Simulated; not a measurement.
## STM study: Sc2BC2(001) (I4/mmm bulk, 7 atomic planes (those closer than 0.6 Å count as one), 10 Å, B-terminated, slab composition B3C4Sc4)

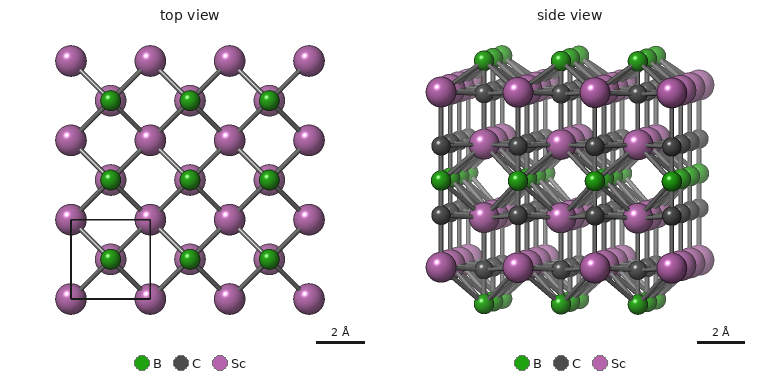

The relaxed structure from above and from the side.

Theory: DFT PBE, scalar-relativistic, plane waves, PAW. Cutoff 420 eV, 18 × 18 k-points, Gaussian smearing 0.1 eV, dipole correction. The slab is a cut without reconstruction beyond its cell, at the source's lattice constants, with its lower half held fixed and the rest relaxed. No spin polarisation; a magnetic state wasn't tried and may lie lower. The run couldn't confirm all of its levels under its output density. The run warns that the functional's potential is rough in the thin density of the vacuum, where the tip is; weak contrasts and barriers may feel it.

Tersoff–Hamann simulation (s-wave tip); biases are sample biases. Bias windows are sharp sums over the levels of the k mesh.

The calculation's input:

```yaml
crystal:
  lattice:
    - [3.3259, 0.0, 0.0]
    - [0.0, 3.3259, 0.0]
    - [0.0, 0.0, 28.6741000348]
  atoms:
    - { symbol: B, position: [0.5, 0.5, 0.3138721002] }
    - { symbol: C, position: [0.5, 0.5, 0.3653029602] }
    - { symbol: Sc, position: [0.0, 0.0, 0.3706076102] }
    - { symbol: Sc, position: [0.5, 0.5, 0.4432644901] }
    - { symbol: C, position: [0.0, 0.0, 0.4485691401] }
    - { symbol: B, position: [0.0, 0.0, 0.5005740431] }
    - { symbol: C, position: [0.0, 0.0, 0.5524560154] }
    - { symbol: Sc, position: [0.5, 0.5, 0.5534000994] }
    - { symbol: Sc, position: [0.0, 0.0, 0.6332279743] }
    - { symbol: C, position: [0.5, 0.5, 0.6291462111] }
    - { symbol: B, position: [0.5, 0.5, 0.678376536] }
basis:
  ecutwfc: 420.0
  fft_grid_basis: typed
kpoints:
  mp_grid: { grid: [18, 18, 1] }
hamiltonian:
  xc: pbe
scf:
  occupations: { method: gaussian, width: 0.1 }
output:
  forces: true
  eigenvalues: true
  band_densities:
    - { e_range: [-2.0, -1.0] }
    - { e_range: [-1.0, -0.5] }
    - { e_range: [-0.5, -0.25] }
    - { e_range: [-0.25, 0.0] }
    - { e_range: [0.0, 0.25] }
    - { e_range: [0.25, 0.5] }
    - { e_range: [0.5, 1.0] }
    - { e_range: [1.0, 1.5] }
  band_residual_tolerance: 1.0e-05
  write_potential: true
  elf: true
  write_density: true
  volumetric_format: npy
efield:
  axis: 3
  dipole_correction: true
  ramp_width: 0.04
checkpoint:
  read: start.run
  write: ck
  compress: false
  write_wavefunctions: false
  write_every: 100000
```

Launched as:

```sh
dft run input.yaml --threads 1 --pin off --max-ram 2211MiB --backend cpu --events-out ev --progress --plain --runs-dir out
```

Run time of this step alone (it restarts from the relaxed density): 49 s on 1 thread of AMD EPYC 9R45 96-Core Processor (Zen 5), with other jobs on the host, peak memory 0.86 GiB.

Part 1: One image

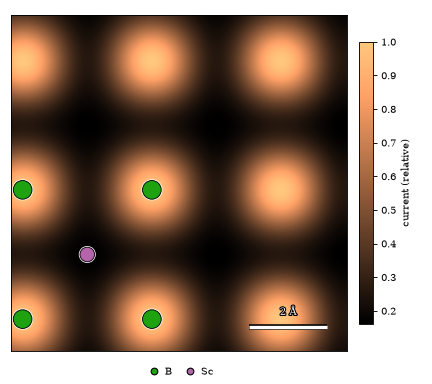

Constant-height image 2.5 Å above the topmost atom of this surface, sample bias +1.50 V. The atoms seen from above are drawn over one corner (deeper ones smaller).

Question: Assign the bright and dark features to the surface structure.

Answer: The brightest spots lie over the top B atoms; the darkest points are over the Sc atoms 1.3 Å below the top plane. The brightest point carries 6.2 times the current of the darkest.

Part 2: Approach curves

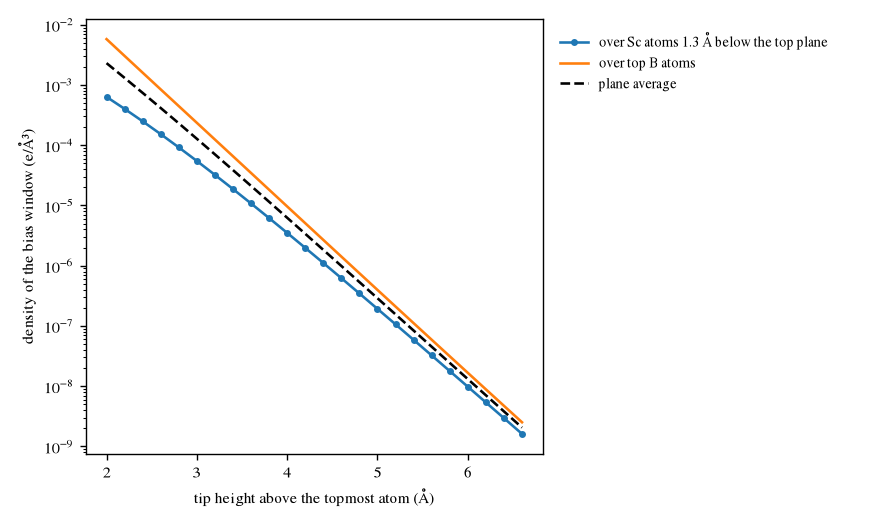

Approach curves over this surface at a sample bias of −1.00 V.

Question: How fast does the current decay, and what apparent barrier height does that imply?

Answer: Near 4 Å the plane average falls as exp(−3.06 z/Å), a factor of 21 per ångström, which gives an apparent barrier of 8.9 eV (0.952 eV Å² times the slope squared). The vacuum level lies 6.39 eV above zero bias. The apparent barrier is well above 6.39 eV. At 4 Å the 0.25 eV of states nearest the highest filled state carry 11 % of the density. The value exceeds even the 7.39 eV between the vacuum level and the deepest states of the window, so their depth alone doesn't explain it. States away from the zone centre decay faster, since their momentum along the surface adds to the barrier, and that may account for the rest.

Part 3: Barrier map

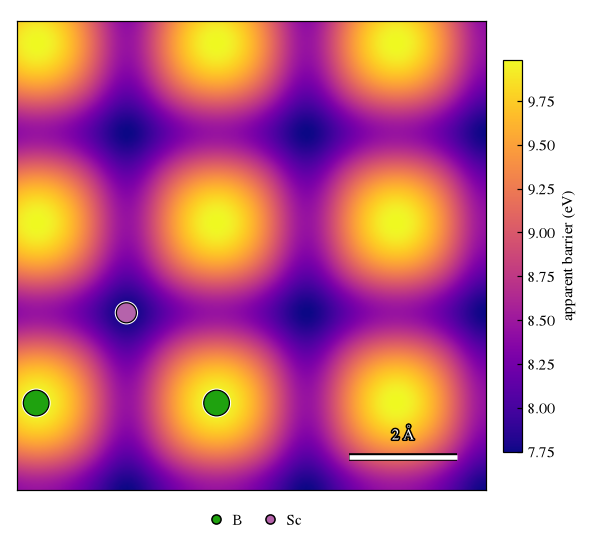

Map of the apparent barrier height, 0.952 eV Å² × (d ln I/dz)², 3.4 Å above this surface at −0.25 V; lighter colours are higher.

Question: Where is the apparent barrier highest and lowest, and over what range?

Answer: It is highest, 10.0 eV, over the top B atoms, and lowest, 7.7 eV, over the Sc atoms 1.3 Å below the top plane. The vacuum level lies 6.39 eV above zero bias. The high values lie on or round the bright spots: there the density falls fastest, as the corrugation dies out with height. Even the lowest value lies above that distance.
